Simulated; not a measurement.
**From HSE06 to G0W0: KLaMgWO6 (F-43m)**

Aim: the quasiparticle gap of KLaMgWO6 (F-43m), starting from HSE06.

Main program and level: unnamed code; HSE06, then G0W0 on it, plane waves, PAW.

## (1) Set-up

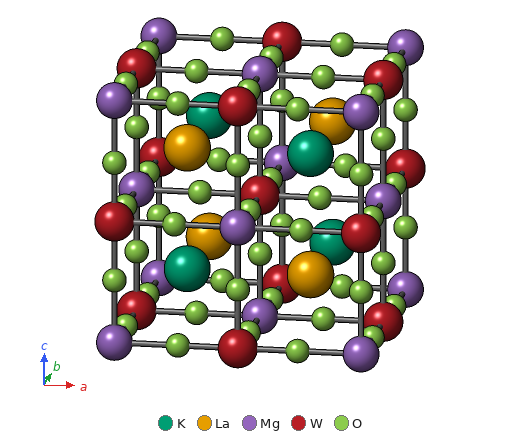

The starting structure, seen slightly off an axis (potassium teal, lanthanum orange, magnesium purple, tungsten red, oxygen green). This picture shows the conventional cell, with its axes. Some periodic images of atoms are drawn too.

Coordinates:

```cif
data_structure
_symmetry_space_group_name_H-M 'P 1'
_symmetry_Int_Tables_number 1
_cell_length_a 5.6518
_cell_length_b 5.6518
_cell_length_c 5.6518
_cell_angle_alpha 60.000
_cell_angle_beta 60.000
_cell_angle_gamma 60.000
_cell_volume 127.66
loop_
_atom_site_label
_atom_site_type_symbol
_atom_site_fract_x
_atom_site_fract_y
_atom_site_fract_z
_atom_site_occupancy
K1 K 0.75000 0.75000 0.75000 1
La2 La 0.25000 0.25000 0.25000 1
Mg3 Mg 0.00000 0.00000 0.00000 1
W4 W 0.50000 0.50000 0.50000 1
O5 O 0.74287 0.25713 0.25713 1
O6 O 0.25713 0.74287 0.74287 1
O7 O 0.74287 0.74287 0.25713 1
O8 O 0.25713 0.25713 0.74287 1
O9 O 0.25713 0.74287 0.25713 1
O10 O 0.74287 0.25713 0.74287 1
```

The cell and positions are those that the Materials Project relaxed with its own functionals (PBE, PBE+U or r2SCAN), kept fixed. Spin-orbit coupling is left out unless a step names it.

The logs state that the PAW files were generated under PBE.

## (2) The starting point: HSE06

HSE06 mixes in a quarter of exact exchange at short range.

This step: DFT, HSE06, plane waves, PAW; PAW set soft_1.

Input file input.yaml:

```yaml
crystal:
  lattice:
    - [0.0, 3.99643456, 3.99643456]
    - [3.99643456, 0.0, 3.99643456]
    - [3.99643456, 3.99643456, 0.0]
  atoms:
    - { symbol: K, position: [0.75, 0.75, 0.75] }
    - { symbol: La, position: [0.25, 0.25, 0.25] }
    - { symbol: Mg, position: [0.0, 0.0, 0.0] }
    - { symbol: W, position: [0.5, 0.5, 0.5] }
    - { symbol: O, position: [0.74286857, 0.25713143, 0.25713143] }
    - { symbol: O, position: [0.25713143, 0.74286857, 0.74286857] }
    - { symbol: O, position: [0.74286857, 0.74286857, 0.25713143] }
    - { symbol: O, position: [0.25713143, 0.25713143, 0.74286857] }
    - { symbol: O, position: [0.25713143, 0.74286857, 0.25713143] }
    - { symbol: O, position: [0.74286857, 0.25713143, 0.74286857] }
kpoints:
  mp_grid: { grid: [4, 4, 4] }
  band_path:
    path:
      - [0.0, 0.0, 0.0]
      - [-0.5, -0.5, 0.0]
      - [-0.375, -0.375, 0.25]
      - [-0.375, 0.0, 0.375]
      - [0.0, 0.0, 0.5]
      - [-0.5, -0.25, 0.25]
    npoints: 1
hamiltonian:
  xc: hse06
  pseudopotentials: { kind: paw, paw: { folder: soft_1 } }
scf:
  occupations: { method: fixed }
  n_extra_bands: 7
output:
  eigenvalues: true
  write_density: true
  write_potential: true
  elf: true
  volumetric_format: npy
```

Launch:

```sh
$ dft run input.yaml --threads 2 --pin off --max-ram 92160MiB --backend cuda --events-out ev --progress --plain --runs-dir out --devices 1 --max-vram 13GiB
```

Numbers of over 12 decimals in the logs are rounded to 6 here.

The log of the run:

```text
scf.n_extra_bands = 7 over 40 filled bands (N_el = 80.0): the run solves 47 bands
GPUs: using 1 of 1 available (devices: 1).
Engine: dft, x86_64-unknown-linux-gnu
Pseudopotentials: kind: paw
Pseudopotential: K, paw, valence charge 9, recommended cutoff 420 eV (normal), soft_1/K.paw
Pseudopotential: La, paw, valence charge 11, recommended cutoff 420 eV (normal), soft_1/La.paw
Pseudopotential: Mg, paw, valence charge 10, recommended cutoff 420 eV (normal), soft_1/Mg.paw
Pseudopotential: W, paw, valence charge 14, recommended cutoff 420 eV (normal), soft_1/W.paw
Pseudopotential: O, paw, valence charge 6, recommended cutoff 420 eV (normal), soft_1/O.paw
Functional definition: HSE06
  parameter a = 0.25
  parameter omega = 0.11/bohr
  exchange = pbe_x - a*pbe_x_sr(omega) + a*exact_x_sr(omega)
  correlation = pbe_c
davidson cushion auto → on  (no smearing: the cushion is to keep the highest requested band from converging to the state above it; pin scf.eigensolver.cushion to override)
device memory: the entry about to start is reckoned to put 1.8 GiB on a device that reports 41.2 GiB free (of which the cap on the GPU budget leaves the run 13.0 GiB)
GPU FFT provider: cuFFT
GPU libraries: cuBLAS 13.8.2, cuFFT 12.4.0, cuSOLVER 12.3.4
Crystal: 10 atoms, lattice volume = 127.658 Å³
Basis set: ecut = 420 eV, 2445 PW (Γ)
Bands: 47, of which v1, the nominal top of the filled ones, is band 40 counted from 1 (39 counted from 0)
Symmetry: 24 space group operations
Space group: F-43m (ITA 216), of the structure as read, at distance tolerance 5.0e-5 Å
k-points: 8 of 64 (time reversal used)
Non-local potential: K, projectors of the file, l = 0: 3, l = 1: 2, l = 2: 2
Non-local potential: La, projectors of the file, l = 0: 3, l = 1: 2, l = 2: 2, l = 3: 3
Non-local potential: Mg, projectors of the file, l = 0: 3, l = 1: 2, l = 2: 1
Non-local potential: W, projectors of the file, l = 0: 3, l = 1: 2, l = 2: 2, l = 3: 1
Non-local potential: O, projectors of the file, l = 0: 2, l = 1: 2, l = 2: 1
PAW form: soft (Blöchl's): semilocal exchange-correlation on the pseudo side does not see the compensation charge
PAW frozen core: K, regenerated for the run's functional, and the local potential with it (the file was generated under x = pbe(κ = 0.804, μ = 0.219515), c = pbe(β = 0.066725))
PAW frozen core: La, regenerated for the run's functional, and the local potential with it (the file was generated under x = pbe(κ = 0.804, μ = 0.219515), c = pbe(β = 0.066725))
PAW frozen core: Mg, regenerated for the run's functional, and the local potential with it (the file was generated under x = pbe(κ = 0.804, μ = 0.219515), c = pbe(β = 0.066725))
PAW frozen core: W, regenerated for the run's functional, and the local potential with it (the file was generated under x = pbe(κ = 0.804, μ = 0.219515), c = pbe(β = 0.066725))
PAW frozen core: O, regenerated for the run's functional, and the local potential with it (the file was generated under x = pbe(κ = 0.804, μ = 0.219515), c = pbe(β = 0.066725))
PAW one-centre angular grid: K, 110 points (default); XC on 64 Gauss nodes
PAW one-centre angular grid: La, 590 points (default); XC on 64 Gauss nodes
PAW one-centre angular grid: Mg, 110 points (default); XC on 96 Gauss nodes
PAW one-centre angular grid: W, 590 points (default); XC on 64 Gauss nodes
PAW one-centre angular grid: O, 110 points (default); XC on 96 Gauss nodes
Initial density: superposition of atomic densities (chi_scale 0.1, normalization cell, long waves kept (reshape's long-wave potential 0.01 eV rms))
Initial wavefunctions: pseudopotential atomic-orbital guess
GPU buffer pool allocated for 64000 grid points (all kernels)
GPU transforms: local potential and band sums: pruned to the plane-wave sphere, on 40×40×40
Functional: x = pbe(κ = 0.804, μ = 0.219515), c = pbe(β = 0.066725), warm-up for x = pbe(κ = 0.804, μ = 0.219515) + 0.25 (exact − pbe) at short range (hse, ω = 0.207870 Å⁻¹), c = pbe(β = 0.066725); HSE06 as pw.x's `hse` composes it (authors' and Libxc's form: `xc: wpbeh`)
SCF iter   1: F=—  HF=-23517.570866 eV  |F-HF|=—  |Δ(HF+E_count)|=         —  Δρ=8.27e-2  dr2=1.75e1  ethr=1.00e-1  ⟨swp⟩=3.0  Hψ=1076  notcnv=0
preconditioner: auto → none  [insulator: Δε(μ)=1.792 eV  Ē_g=9.443 eV  n_scr=26 (ndim 8)  ℏωp=25.5 eV  f_vac=0.000]
SCF iter   2: F=—  HF=-23517.177850 eV  |F-HF|=—  |Δ(HF+E_count)|=   3.93e-1  Δρ=9.27e-2  dr2=2.21e1  ethr=2.19e-2  ⟨swp⟩=4.9  Hψ=1163  notcnv=0
iter 3 solved again at ethr=1.21e-3 eV; its pass at ethr=2.19e-2 eV (dr2=9.67e-1 eV) is discarded
SCF iter   3: F=—  HF=-23513.597708 eV  |F-HF|=—  |Δ(HF+E_count)|=    3.58e0  Δρ=2.67e-2  dr2=9.78e-1  ethr=1.21e-3  ⟨swp⟩=3.8  Hψ=1783  notcnv=0
SCF iter   4: F=—  HF=-23513.532317 eV  |F-HF|=—  |Δ(HF+E_count)|=   6.54e-2  Δρ=1.18e-2  dr2=8.29e-2  ethr=1.21e-3  ⟨swp⟩=3.1  Hψ=896  notcnv=0
SCF iter   5: F=—  HF=-23513.559822 eV  |F-HF|=—  |Δ(HF+E_count)|=   2.75e-2  Δρ=4.28e-3  dr2=2.86e-2  ethr=1.04e-4  ⟨swp⟩=4.1  Hψ=1041  notcnv=0
SCF iter   6: F=—  HF=-23513.558752 eV  |F-HF|=—  |Δ(HF+E_count)|=   1.07e-3  Δρ=9.40e-4  dr2=1.06e-3  ethr=3.57e-5  ⟨swp⟩=3.0  Hψ=906  notcnv=0
SCF iter   7: F=-23513.559273 eV  HF=-23513.559271 eV  |F-HF|=2.93e-6  |Δ(HF+E_count)|=   5.19e-4  Δρ=2.53e-4  dr2=6.59e-5  ethr=1.32e-6  ⟨swp⟩=4.2  Hψ=1118  notcnv=0
SCF 1 stopped early in 7 iterations: F = -23513.559273 eV  dr2 = 6.59e-5
  greatest PAW one-centre occupation: 1.000 electrons in one spin orbital (limit 2), on the Mg atom at site 2 (counted from 0), in its partial waves of l = 0
device memory: the entry about to start is reckoned to put 2.3 GiB on a device that reports 49.2 GiB free (of which the cap on the GPU budget leaves the run 13.0 GiB)
GPU FFT provider: cuFFT
GPU libraries: cuBLAS 13.8.2, cuFFT 12.4.0, cuSOLVER 12.3.4
Initial density: handed on by an earlier stage of this run
Initial wavefunctions: those handed on with the density
GPU buffer pool allocated for 64000 grid points (all kernels)
GPU transforms: local potential and band sums: pruned to the plane-wave sphere, on 40×40×40
Functional: x = pbe(κ = 0.804, μ = 0.219515) + 0.25 (exact − pbe) at short range (hse, ω = 0.207870 Å⁻¹), c = pbe(β = 0.066725); HSE06 as pw.x's `hse` composes it (authors' and Libxc's form: `xc: wpbeh`)
Exchange kernel: α = 0.2500, screened, ω = 0.2079 Å⁻¹, Wigner–Seitz truncation, v(0) = 1046.2490 eV·Å³, q-mesh 4×4×4, nearest image of the exchange supercell L = 22.61 Å, pair-density grid 24×24×24, without the augmentation charges, whose exchange is taken in its separable form by FFT convolution over the k-point mesh (sized by the pseudopotential files, 32×32×32 at the most), smooth part of the exact exchange by density-matrix convolution in up to 4.58 GiB of GPU memory as planned if the GPU has room (build and FFT work areas not counted)
Frozen-core exchange: fock
SCF iter   1: F=—  HF=-23518.679663 eV  |F-HF|=—  |Δ(HF+E_count)|=         —  Δρ=1.34e-2  dr2=4.28e-1  ethr=8.24e-7  ⟨swp⟩=11.8  Hψ=2431  notcnv=0
preconditioner: auto → none  [insulator: Δε(μ)=4.454 eV  Ē_g=14.095 eV  n_scr=26 (ndim 8)  ℏωp=25.5 eV  f_vac=0.002]
SCF iter   2: F=—  HF=-23518.571966 eV  |F-HF|=—  |Δ(HF+E_count)|=   1.08e-1  Δρ=5.53e-3  dr2=7.61e-2  ethr=8.24e-7  ⟨swp⟩=7.0  Hψ=1747  notcnv=0  defer=45
[...]
SCF iter   4: F=—  HF=-23518.594765 eV  |F-HF|=—  |Δ(HF+E_count)|=   3.73e-3  Δρ=5.61e-4  dr2=1.00e-3  ethr=8.24e-7  ⟨swp⟩=5.0  Hψ=1401  notcnv=0
SCF iter   5: F=—  HF=-23518.597148 eV  |F-HF|=—  |Δ(HF+E_count)|=   2.38e-3  Δρ=7.41e-4  dr2=1.06e-3  ethr=8.24e-7  ⟨swp⟩=5.8  Hψ=1288  notcnv=0
SCF iter   6: F=—  HF=-23518.596925 eV  |F-HF|=—  |Δ(HF+E_count)|=   2.23e-4  Δρ=2.32e-4  dr2=1.67e-4  ethr=8.24e-7  ⟨swp⟩=4.0  Hψ=928  notcnv=0
SCF iter   7: F=-23518.596879 eV  HF=-23518.596892 eV  |F-HF|=1.36e-5  |Δ(HF+E_count)|=   3.30e-5  Δρ=7.77e-5  dr2=2.82e-5  ethr=1.91e-7  ⟨swp⟩=3.6  Hψ=901  notcnv=0
SCF 2 stopped early in 7 iterations: F = -23518.596879 eV  dr2 = 2.82e-5
  greatest PAW one-centre occupation: 1.000 electrons in one spin orbital (limit 2), on the W atom at site 3 (counted from 0), in its partial waves of l = 0
hybrid outer 1: dexx = +5.249e-2 eV, tail = 2.37e-4 eV
GPU FFT provider: cuFFT
GPU libraries: cuBLAS 13.8.2, cuFFT 12.4.0, cuSOLVER 12.3.4
GPU buffer pool allocated for 64000 grid points (all kernels)
GPU transforms: local potential and band sums: pruned to the plane-wave sphere, on 40×40×40
Exchange kernel: α = 0.2500, screened, ω = 0.2079 Å⁻¹, Wigner–Seitz truncation, v(0) = 1046.2490 eV·Å³, q-mesh 4×4×4, nearest image of the exchange supercell L = 22.61 Å, pair-density grid 24×24×24, without the augmentation charges, whose exchange is taken in its separable form by FFT convolution over the k-point mesh (sized by the pseudopotential files, 32×32×32 at the most), smooth part of the exact exchange by density-matrix convolution in up to 4.58 GiB of GPU memory as planned if the GPU has room (build and FFT work areas not counted)
Frozen-core exchange: fock
SCF iter   1: F=—  HF=-23518.595025 eV  |F-HF|=—  |Δ(HF+E_count)|=         —  Δρ=2.48e-4  dr2=1.21e-4  ethr=1.48e-6  ⟨swp⟩=5.1  Hψ=951  notcnv=0
preconditioner: auto → none  [insulator: Δε(μ)=3.982 eV  Ē_g=13.410 eV  n_scr=26 (ndim 8)  ℏωp=25.5 eV  f_vac=0.004]
iter 2 solved again at ethr=1.12e-9 eV; its pass at ethr=1.49e-7 eV (dr2=8.93e-7 eV) is discarded
SCF iter   2: F=—  HF=-23518.594996 eV  |F-HF|=—  |Δ(HF+E_count)|=   2.83e-5  Δρ=3.92e-5  dr2=1.80e-6  ethr=1.12e-9  ⟨swp⟩=5.0  Hψ=2250  notcnv=0
eigensolver tolerance schedule calibrated: the retry pair's looser diagonalisation under-reported the residual by θ = 0.24 (0.11/decade); ethr = c·dr2/N_el runs at the constant in force after the calibration composes with the one it found (an armed cap, an earlier calibration), c = 7.7e-2
SCF iter   3: F=—  HF=-23518.595001 eV  |F-HF|=—  |Δ(HF+E_count)|=   4.92e-6  Δρ=1.51e-5  dr2=3.45e-7  ethr=1.12e-9  ⟨swp⟩=7.4  Hψ=1313  notcnv=0
SCF iter   4: F=—  HF=-23518.595001 eV  |F-HF|=—  |Δ(HF+E_count)|=   9.33e-8  Δρ=6.86e-6  dr2=1.46e-7  ethr=2.99e-10  ⟨swp⟩=4.2  Hψ=973  notcnv=0
SCF iter   5: F=-23518.595001 eV  HF=-23518.595001 eV  |F-HF|=8.51e-10  |Δ(HF+E_count)|=   3.21e-8  Δρ=9.07e-7  dr2=1.84e-8  ethr=1.06e-10  ⟨swp⟩=4.0  Hψ=941  notcnv=0
SCF 3 converged in 5 iterations: F = -23518.595001 eV  dr2 = 1.84e-8
hybrid outer 2: dexx = +5.749e-6 eV, tail = 8.86e-8 eV, Δε = 1.43e-2 eV (about 4.02e-4 eV left of the loop's levels)
the search or the solves at the SCF's close seem to have found levels that the self-consistency loop had missed (the run counts 3). By its estimate they hold under 1e-12 electrons; where the run keeps them, the occupations were computed again with them
device memory: the entry about to start is reckoned to put 1.0 GiB on a device that reports 49.8 GiB free (of which the cap on the GPU budget leaves the run 13.0 GiB)
NSCF: frozen V_eff on 6 k-points
hybrid SCF converged: 2 outer / 12 inner (+7 warm-up), last move |dexx| = 5.75e-6 eV, tail = 8.86e-8 eV
Stability not checked: this state was not tested for a lower state beside it, because the functional holds exact exchange (a hybrid, or Hartree-Fock), whose exchange loop this test does not read (fock_operator; see scf.lower_state_search)
Free energy (F): -23518.595001 eV
Frozen-core exchange: fock
Harris-Foulkes:  -23518.595001 eV  (|F-HF|=8.51e-10)
Internal energy: -23518.595001 eV  (E = F + TS)
E sigma→0 (E₀):  -23518.595001 eV
Fermi energy:    8.061726 eV
--- Per-component energies (eV) ---
  E_band       = -758.675958
  E_kinetic    = 1939.848977
  E_local      = -5227.874288  (includes V_loc(G=0)·N_el)
  E_nonlocal   = 574.099522
  E_hartree    = 1907.258437
  E_xc         = -803.775864
  E_vxc        = -896.030411  (∫ρ·V_xc dr)
  E_exx        = -254.164741  (= α·E_x^exact, valence–valence)
  E_paw        = -16000.552686  (= ΣΔE_a)
  E_vpaw       = -454.910317  (= ΣTr[D̂ρ^β])
  E_aug_tail   = 0.004711  (compensation charges beyond the density's cutoff)
  E_ewald      = -5650.010765
  E_core_change = -3.428304  (= ΣΔE_core)
  E_smearing   = -0.000000  (= −TS)
  E_closure    = 0.000000  (closes the sum)
  Σ components = -23518.595001   (vs F -23518.595001, Δ=-3.64e-12)
--- Band table (eV; the first three rows and the last of 8) ---
  k-point 0: bands = [... 36 lower, 7.5411, 8.0617, 8.0617, 8.0617, 12.1659, 12.1659, 12.1659, 13.8119, ... 3 higher]
  k-point 1: bands = [... 36 lower, 7.4112, 7.7422, 7.7422, 7.8991, 12.4017, 12.4596, 12.4596, 14.1483, ... 3 higher]
  k-point 2: bands = [... 36 lower, 7.2017, 7.4403, 7.4403, 7.6773, 12.6169, 12.6477, 12.6477, 14.2067, ... 3 higher]
  k-point 7: bands = [... 36 lower, 6.8355, 6.8419, 7.4331, 7.6613, 12.6527, 12.6901, 13.3550, 14.1866, ... 3 higher]
```

Elapsed: 32 s, on 1 × NVIDIA H100 80GB HBM3 (shared by 6 runs) with 2 threads of AMD EPYC 7R13 (Zen 3), shared host; peak memory 1.4 GiB.

This step gave:

```
gap                     : 3.989 eV
valence top at          : Γ
conduction bottom at    : X
least direct gap        : 4.036 eV
exact-exchange fraction : 0.25
```

Over mesh and listed points the gap is 3.989 eV, from k = Γ to k = (-0.500, -0.500, 0.000). The least direct gap found is 4.036 eV, at k = (-0.500, -0.500, 0.000).

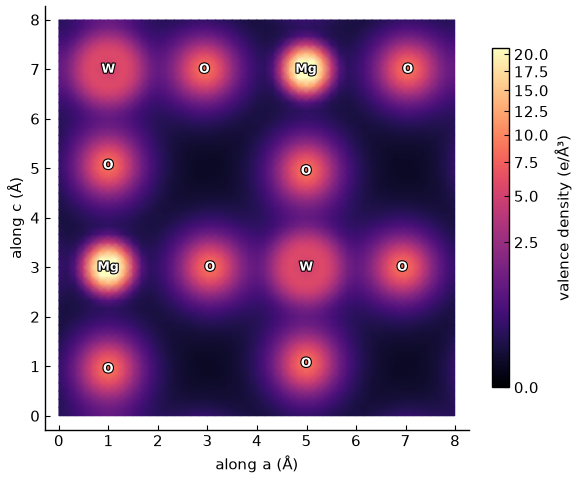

Valence density in the ac plane of the conventional cell at fractional y = 0.000, with atoms of Mg and W and O within 0.2 Å of it. It is the smooth field of the valence electrons, not physical close to the nuclei. The map starts off the cell's origin, so that atoms lie inside it. The colour scale is stretched toward low values.

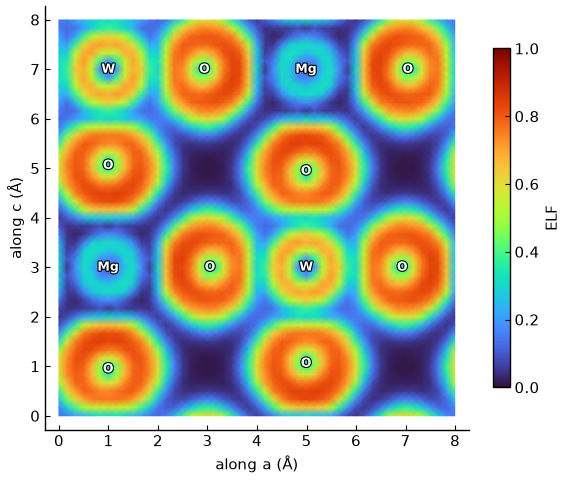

ELF in the ac plane of the conventional cell at fractional y = 0.000, with atoms of Mg and W and O within 0.2 Å of it. It is the smooth field of the valence electrons, not physical close to the nuclei. The map starts off the cell's origin, so that atoms lie inside it.

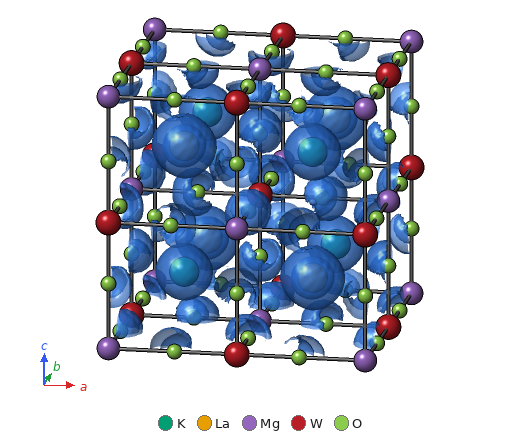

Surface of ELF = 0.8.

[end of part 1 of 2]

[Paths, hosts, dates, memory and timing lines, banners, echoed tables and standing remarks are left out of the program output.]

[Logs are printed without paths, hosts, clocks, repeated set-up lines and the standing remarks that a program may print on its own settings, such as how far it seeks lower states.]

[Runs of the session that timed out or met a known fault of the program may be left out.]

[Cells called generated may have been cut or substituted from an entry of the Crystallography Open Database or the Materials Project.]

[Hosts, paths, dates, database ids (printed as entryN), source tags and the programs' standing remarks are cut or masked in the printed files.]

[Where an RPA ε∞ is given, it is that of the G0W0 mesh and is not shown converged in it. Names of k-points follow the symmetry that the program found, which can be lower than the space group named. Band edges on a path are those of the sampled points; other points can move an edge, and change direct to indirect where valleys lie close.]

[Hybrid gaps are those of their k-mesh and are not shown converged in it.]
